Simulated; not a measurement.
# C₂H₆BGaS: one molecule under many settings, part 2 of 2

Gaussian basis; the settings change from run to run. Earlier steps stand in the parts before.

### Step 7. B3LYP5/cc-pVTZ

Set apart from the defaults: atoms shaken by 0.15 Å.

in.yaml reads:

```yaml
crystal:
  periodic: [false, false, false]
  atoms:
    - {symbol: C, position_ang: [-2.057367, -0.327599, 0.808261]}
    - {symbol: Ga, position_ang: [-0.220119, -0.035598, 1.077882]}
    - {symbol: B, position_ang: [0.902755, 0.219546, -0.247320]}
    - {symbol: C, position_ang: [1.897055, -0.367952, -1.372523]}
    - {symbol: S, position_ang: [1.449293, 1.644410, -1.813053]}
    - {symbol: H, position_ang: [-2.505751, -0.122986, -0.107393]}
    - {symbol: H, position_ang: [-2.760813, 0.486218, 1.424449]}
    - {symbol: H, position_ang: [-2.190763, -1.132477, 1.067779]}
    - {symbol: H, position_ang: [0.346924, 0.438729, 2.629480]}
    - {symbol: H, position_ang: [3.403926, -0.587886, -1.193265]}
    - {symbol: H, position_ang: [1.745412, -0.900183, -2.073836]}
basis:
  gaussian: {orbitals: cc-pVTZ}
hamiltonian: {xc: {name: B3LYP5}}
```

Command:

```sh
$ dft run in.yaml --threads 4 --pin off --events-out ev --progress --plain --max-ram 10444MiB
```

The program printed:

```text
Functional definition: B3LYP5
  name "B3LYP5"
  cite "Stephens, Devlin, Chabalowski & Frisch, J. Phys. Chem. 98, 11623 (1994) doi:10.1021/j100096a001"
  cite "Becke, Phys. Rev. A 38, 3098 (1988) doi:10.1103/PhysRevA.38.3098"
  cite "Lee, Yang & Parr, Phys. Rev. B 37, 785 (1988) doi:10.1103/PhysRevB.37.785"
  cite "Vosko, Wilk & Nusair, Can. J. Phys. 58, 1200 (1980) doi:10.1139/p80-159"
  parameter a0 = 0.2
  parameter ax = 0.72
  parameter ac = 0.81
  exchange = (1 - a0 - ax)*slater_x + ax*b88_x + a0*exact_x
  correlation = (1 - ac)*vwn5_c + ac*lyp_c
1576 factors; their error is unknown
mean field evaluation 1: about -66035.9183 eV, gradient 8.4e1 eV
mean field evaluation 2: about -66011.9499 eV, gradient 1.1e2 eV
mean field evaluation 4: about -66050.3271 eV, gradient 1.9e1 eV
mean field evaluation 8: about -66051.3968 eV, gradient 1.3e-1 eV
mean field evaluation 16: about -66051.5472 eV, gradient 2.6e-4 eV
mean field -66051.54723494 eV, -2427.3495895374 hartree, gradient 5.2e-5 eV, S^2 0.000000; 0 other end points of the search recorded, 0 dependent functions left out
reference -66051.54754560 eV, -2427.3496009538 hartree; 35, 35 occupied and 216, 216 virtual orbitals, 1576 factors
Total energy: -66051.54754560 eV, -2427.3496009538 hartree
```

Run time: 1.8 s. Hardware: 4 threads of INTEL XEON PLATINUM 8581C at 2.30GHz, shared host.

### Step 8. r2SCAN/def2-TZVP

Set apart from the defaults: atoms shaken by 0.15 Å.

in.yaml reads:

```yaml
crystal:
  periodic: [false, false, false]
  atoms:
    - {symbol: C, position_ang: [-2.160803, -0.274761, 0.773564]}
    - {symbol: Ga, position_ang: [-0.268678, 0.183989, 1.349489]}
    - {symbol: B, position_ang: [1.013479, 0.203800, -0.530757]}
    - {symbol: C, position_ang: [2.156036, -0.479375, -1.332808]}
    - {symbol: S, position_ang: [1.700733, 1.636042, -1.564196]}
    - {symbol: H, position_ang: [-2.630995, -0.246291, -0.387799]}
    - {symbol: H, position_ang: [-2.616531, 0.713960, 1.454912]}
    - {symbol: H, position_ang: [-2.722492, -1.178862, 1.348885]}
    - {symbol: H, position_ang: [0.359333, 0.576014, 2.663294]}
    - {symbol: H, position_ang: [3.316579, -0.570819, -1.516926]}
    - {symbol: H, position_ang: [1.765831, -0.920939, -2.004935]}
basis:
  gaussian: {orbitals: def2-TZVP}
hamiltonian: {xc: {name: r2SCAN}}
output: {forces: true}
```

Same command.

The program printed:

```text
Functional definition: r2SCAN
  name "r2SCAN"
  cite "Furness, Kaplan, Ning, Perdew & Sun, J. Phys. Chem. Lett. 11, 8208 (2020) doi:10.1021/acs.jpclett.0c02405"
  cite "Furness, Kaplan, Ning, Perdew & Sun, J. Phys. Chem. Lett. 11, 9248 (2020) doi:10.1021/acs.jpclett.0c03077"
  parent r2scan
  parameter k0 = 0.174
  parameter k1 = 0.065
  parameter a1 = 4.9479
  exchange = r2scan_x(k0 = k0, k1 = k1, a1 = a1)
  correlation = r2scan_c
1422 factors; their error is unknown
mean field evaluation 1: about -66037.2722 eV, gradient 8.9e1 eV
mean field evaluation 2: about -65956.0250 eV, gradient 1.6e2 eV
mean field evaluation 4: about -66053.8824 eV, gradient 2.8e1 eV
mean field evaluation 8: about -66056.0953 eV, gradient 2.3e-1 eV
mean field evaluation 16: about -66056.0599 eV, gradient 1.4e-3 eV
mean field -66056.05985713 eV, -2427.5154253439 hartree, gradient 2.5e-5 eV, S^2 0.000000; 0 other end points of the search recorded, 0 dependent functions left out
the calculation of the forces begins
reference -66056.05987155 eV, -2427.5154258738 hartree; 35, 35 occupied and 179, 179 virtual orbitals, 1422 factors
Total energy: -66056.05987155 eV, -2427.5154258738 hartree
Atom 0 at    -2.160803    -0.274761     0.773564 Å, force    -3.123563     0.845197     1.398876 eV/Å
Atom 1 at    -0.268678     0.183989     1.349489 Å, force    -0.163708    -0.959402    -3.493454 eV/Å
Atom 2 at     1.013479     0.203800    -0.530757 Å, force     1.627670     1.681210     1.470302 eV/Å
Atom 3 at     2.156036    -0.479375    -1.332808 Å, force     6.077702     7.120762     7.304483 eV/Å
Atom 4 at     1.700733     1.636042    -1.564196 Å, force    -0.656782    -3.083681     0.700703 eV/Å
Atom 5 at    -2.630995    -0.246291    -0.387799 Å, force     1.708157     0.160543     3.289097 eV/Å
Atom 6 at    -2.616531     0.713960     1.454912 Å, force     0.564360    -2.385854    -2.133288 eV/Å
Atom 7 at    -2.722492    -1.178862     1.348885 Å, force     1.412565     1.978609    -1.304156 eV/Å
Atom 8 at     0.359333     0.576014     2.663294 Å, force     0.001786     0.130789     0.762083 eV/Å
Atom 9 at     3.316579    -0.570819    -1.516926 Å, force    -2.308547     0.327665     1.495600 eV/Å
Atom 10 at     1.765831    -0.920939    -2.004935 Å, force    -5.139641    -5.815837    -9.490248 eV/Å
Dipole moment:    -0.123216    -0.391449     0.256741 e Å
```

Wall time 2 s (4 threads of INTEL XEON PLATINUM 8581C at 2.30GHz, shared host).

Largest force 12.260 eV/Å, dipole 2.33 D.

### Step 9. B3LYP5/6-31G

Set apart from the defaults: finite nuclei.

in.yaml reads:

```yaml
crystal:
  periodic: [false, false, false]
  atoms:
    - {symbol: C, position_ang: [-2.159753, -0.126632, 0.845861]}
    - {symbol: Ga, position_ang: [-0.239997, 0.241828, 1.092844]}
    - {symbol: B, position_ang: [1.078214, 0.349069, -0.479887]}
    - {symbol: C, position_ang: [2.083886, -0.309290, -1.451967]}
    - {symbol: S, position_ang: [1.747935, 1.485657, -1.641520]}
    - {symbol: H, position_ang: [-2.458804, -0.150181, -0.201916]}
    - {symbol: H, position_ang: [-2.755679, 0.625572, 1.368995]}
    - {symbol: H, position_ang: [-2.401512, -1.093350, 1.298200]}
    - {symbol: H, position_ang: [0.281895, 0.456570, 2.565249]}
    - {symbol: H, position_ang: [3.090416, -0.551491, -1.122339]}
    - {symbol: H, position_ang: [1.733389, -0.927751, -2.273532]}
basis:
  gaussian: {orbitals: 6-31G, nuclear_model: gaussian}
hamiltonian: {xc: {name: B3LYP5}}
```

Same command.

The program printed:

```text
Functional definition: B3LYP5
  name "B3LYP5"
  cite "Stephens, Devlin, Chabalowski & Frisch, J. Phys. Chem. 98, 11623 (1994) doi:10.1021/j100096a001"
  cite "Becke, Phys. Rev. A 38, 3098 (1988) doi:10.1103/PhysRevA.38.3098"
  cite "Lee, Yang & Parr, Phys. Rev. B 37, 785 (1988) doi:10.1103/PhysRevB.37.785"
  cite "Vosko, Wilk & Nusair, Can. J. Phys. 58, 1200 (1980) doi:10.1139/p80-159"
  parameter a0 = 0.2
  parameter ax = 0.72
  parameter ac = 0.81
  exchange = (1 - a0 - ax)*slater_x + ax*b88_x + a0*exact_x
  correlation = (1 - ac)*vwn5_c + ac*lyp_c
963 factors; integrals over basis functions are off by at most 5.3e-4 eV
mean field evaluation 1: about -66036.5578 eV, gradient 5.8e1 eV
mean field evaluation 2: about -66030.2167 eV, gradient 7.2e1 eV
mean field evaluation 4: about -66044.2065 eV, gradient 4.0e0 eV
mean field evaluation 8: about -66044.3459 eV, gradient 6.5e-2 eV
mean field evaluation 16: about -66044.3460 eV, gradient 7.3e-5 eV
mean field -66044.34595078 eV, -2427.0849472257 hartree, gradient 7.3e-5 eV, S^2 0.000000; 0 other end points of the search recorded, 0 dependent functions left out
reference -66044.34623179 eV, -2427.0849575524 hartree; 35, 35 occupied and 46, 46 virtual orbitals, 963 factors
Total energy: -66044.34623179 eV, -2427.0849575524 hartree
```

Run time: 0.65 s. Hardware: 4 threads of INTEL XEON PLATINUM 8581C at 2.30GHz, shared host.

### Step 10. BLYP/def2-mTZVP

This run has unrestricted orbitals.

in.yaml: that of step 9 with these lines changed.

```diff
@@ -15,3 +15,5 @@
 basis:
-  gaussian: {orbitals: 6-31G, nuclear_model: gaussian}
-hamiltonian: {xc: {name: B3LYP5}}
+  gaussian: {orbitals: def2-mTZVP}
+magnetization: {spin_polarized: true, initial_magnetization: 0}
+hamiltonian: {xc: {name: BLYP}}
+output: {forces: true}
```

The command is unchanged.

The program printed:

```text
Functional definition: BLYP
  name "BLYP"
  cite "Becke, Phys. Rev. A 38, 3098 (1988) doi:10.1103/PhysRevA.38.3098"
  cite "Lee, Yang & Parr, Phys. Rev. B 37, 785 (1988) doi:10.1103/PhysRevB.37.785"
  parameter beta = 0.0042
  parameter a = 0.04918
  parameter b = 0.132
  parameter c = 0.2533
  parameter d = 0.349
  exchange = b88_x(beta = beta)
  correlation = lyp_c(a = a, b = b, c = c, d = d)
1407 factors; their error is unknown
mean field evaluation 1: about -66038.7272 eV, gradient 7.3e1 eV
mean field evaluation 2: about -65956.6750 eV, gradient 1.3e2 eV
mean field evaluation 4: about -66060.3381 eV, gradient 1.9e1 eV
mean field evaluation 8: about -66062.1490 eV, gradient 2.3e-1 eV
mean field evaluation 16: about -66062.0821 eV, gradient 1.4e-3 eV
mean field -66062.08211110 eV, -2427.7367390953 hartree, gradient 1.3e-5 eV, S^2 0.000000; 0 other end points of the search recorded, 0 dependent functions left out
the calculation of the forces begins
reference -66062.08253878 eV, -2427.7367548124 hartree; 35, 35 occupied and 98, 98 virtual orbitals, 1407 factors
Total energy: -66062.08253878 eV, -2427.7367548124 hartree
Atom 0 at    -2.159753    -0.126632     0.845861 Å, force    -0.234821    -0.039683    -0.011329 eV/Å
Atom 1 at    -0.239997     0.241828     1.092844 Å, force     0.317290     0.042757    -0.020213 eV/Å
Atom 2 at     1.078214     0.349069    -0.479887 Å, force    -0.210047    -0.275524     0.378408 eV/Å
Atom 3 at     2.083886    -0.309290    -1.451967 Å, force     0.116961    -0.752301     0.107233 eV/Å
Atom 4 at     1.747935     1.485657    -1.641520 Å, force     0.070000     1.331677    -0.519580 eV/Å
Atom 5 at    -2.458804    -0.150181    -0.201916 Å, force    -0.080885    -0.009936    -0.173728 eV/Å
Atom 6 at    -2.755679     0.625572     1.368995 Å, force    -0.143550     0.120526     0.083542 eV/Å
Atom 7 at    -2.401512    -1.093350     1.298200 Å, force    -0.082309    -0.173612     0.072770 eV/Å
Atom 8 at     0.281895     0.456570     2.565249 Å, force     0.059219     0.027359     0.219496 eV/Å
Atom 9 at     3.090416    -0.551491    -1.122339 Å, force     0.186975    -0.109751     0.012295 eV/Å
Atom 10 at     1.733389    -0.927751    -2.273532 Å, force     0.001168    -0.161514    -0.148895 eV/Å
Dipole moment:    -0.077483    -0.224334    -0.032524 e Å
```

Wall time 1.1 s (4 threads of INTEL XEON PLATINUM 8581C at 2.30GHz, shared host).

Largest force 1.431 eV/Å, dipole 1.15 D, ⟨S²⟩ 0.000.

### Step 11. The runs in one table

```csv
level,charge,multiplicity,geometry,functions,energy (eV),time
wB97X-V/x2c-TZVPPall,0,1,relaxed,267,-66603.857,4.6 s
SVWN5/def2-TZVPD,0,1,relaxed,265,-65915.272,1.3 s
B3LYP5/6-31G*,0,1,relaxed,111,-66047.822,0.9 s
wB97X/def2-mTZVPP,0,3,relaxed,150,-66058.407,97 s
SVWN5/def2-mTZVPP,0,1,relaxed,150,-65914.811,0.45 s
B3LYP5/cc-pVTZ,0,1,shaken,251,-66051.548,1.8 s
r2SCAN/def2-TZVP,0,1,shaken,214,-66056.060,2 s
B3LYP5/6-31G,0,1,relaxed,81,-66044.346,0.65 s
BLYP/def2-mTZVP,0,1,relaxed,133,-66062.083,1.1 s
```

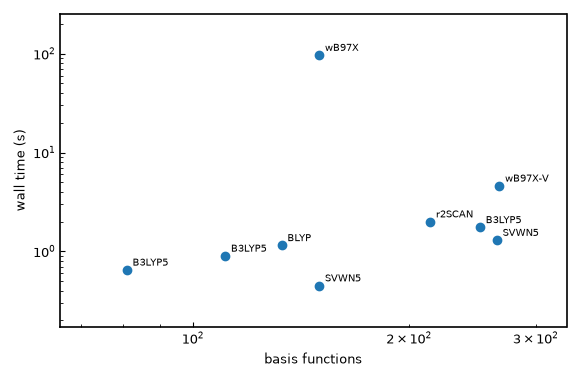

Wall time against the number of basis functions (shared host).

### Step 12. Outcome

The summary covers parts 1 to 2.

| quantity | value |
| --- | --- |
| runs | 9 |
| quickest | SVWN5/def2-mTZVPP, 0.45 s |
| slowest | wB97X/def2-mTZVPP, 97 s |
| spread of total energies, same state and geometry | 689.0 eV |
| dipole, same state and geometry | 1.13 to 1.15 D |

wB97X/def2-mTZVPP took 216 times as long as SVWN5/def2-mTZVPP. The jobs differ in tasks and options as well as level. The totals spread over 689 eV; they can't be compared across methods or bases. Some of these runs are scalar-relativistic and others not, which shifts the totals of all-electron atoms past neon by eV; core potentials, where a basis has them, take the core out of the total altogether. At the PBE0-D4/def2-TZVP geometry and in the same state, runs without warnings or point charges leave forces up to 1.43 eV/Å (BLYP/def2-mTZVP), against 12.3 eV/Å where the atoms were moved.

Hardware used for the timed runs behind this: 4 threads of Intel Xeon Platinum 8581C. The machines were shared with other jobs. The program was a development build.
